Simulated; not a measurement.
# ZnSe: what the fields show

```
CELL_PARAMETERS angstrom
-2.86583 0.00000 -2.86583
-2.86583 2.86583 0.00000
0.00000 2.86583 -2.86583
ATOMIC_POSITIONS crystal
Zn 0.01113 0.00370 0.98887
Se 0.74078 0.74694 0.75922
```

Space group P1; not relaxed (largest force 0.4 eV/Å); PAW files of the earlier set (soft_1).

All numbers below come from DFT PBE, scalar-relativistic, plane waves, PAW.

The density is the valence pseudo-density of a PAW calculation; it isn't the true density close to the nuclei.

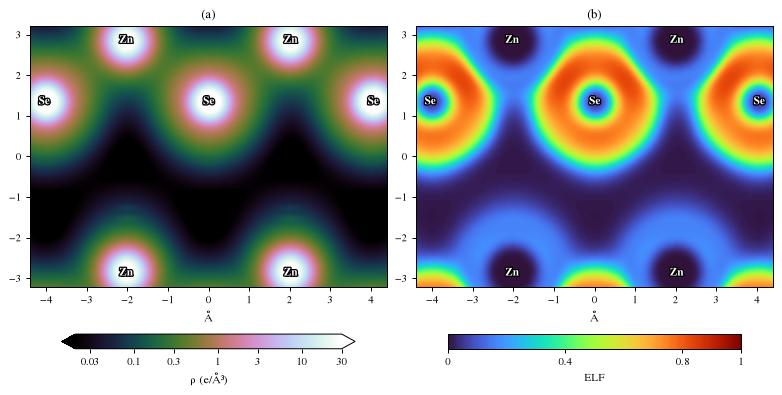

Figure 1. (a) valence electron density; (b) electron localisation function on the (11̄0) plane of the conventional cell.

> What do the fields say about this system?

The section cuts through Zn and Se sites.
Zn–Se (2.51 Å): ρ is about 0.43 e/Å³ halfway; the ELF is about 0.60 at the midpoint.
Zn–Se (2.55 Å): the density is about 0.4 e/Å³ at the midpoint; the ELF is about 0.60 at the midpoint.
Between the atoms the lowest density in this plane is 0.01 e/Å³.

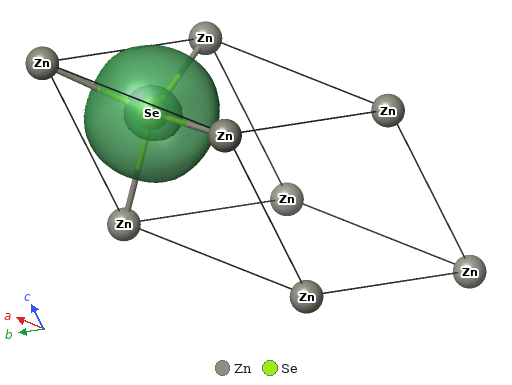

Figure 2. Isosurface of the electron localisation function at 0.6 (green), seen at an oblique angle. Core shells and regions of very low density are left out. Sticks mark near contacts.

> Where are the electrons localised?

The ELF exceeds this value in one region wrapped around Se (its valence shell), counted in one cell of 2 atoms. Any copies at cell faces, edges or corners count once.


Zn–Se (2.42 Å): the ELF is about 0.60 at the midpoint. Zn–Se (2.46 Å): the ELF is about 0.60 at the midpoint.

> Does the calculation give a band gap?

It is gapped, with a Kohn–Sham gap of 1.1 eV on the k-point mesh, an upper bound to the gap of this method.

The PBE single point behind this (2 atoms in its input) took 35 s of wall time on one thread of Intel Xeon Platinum 8259CL (Skylake/Cascade Lake), with a peak memory of 0.64 GiB. Command: `dft run input.yaml --threads 1 --pin off --max-ram 2048MiB --backend cpu --events-out ev --progress --plain --runs-dir out`. The host was shared with other jobs. The program was a development build.
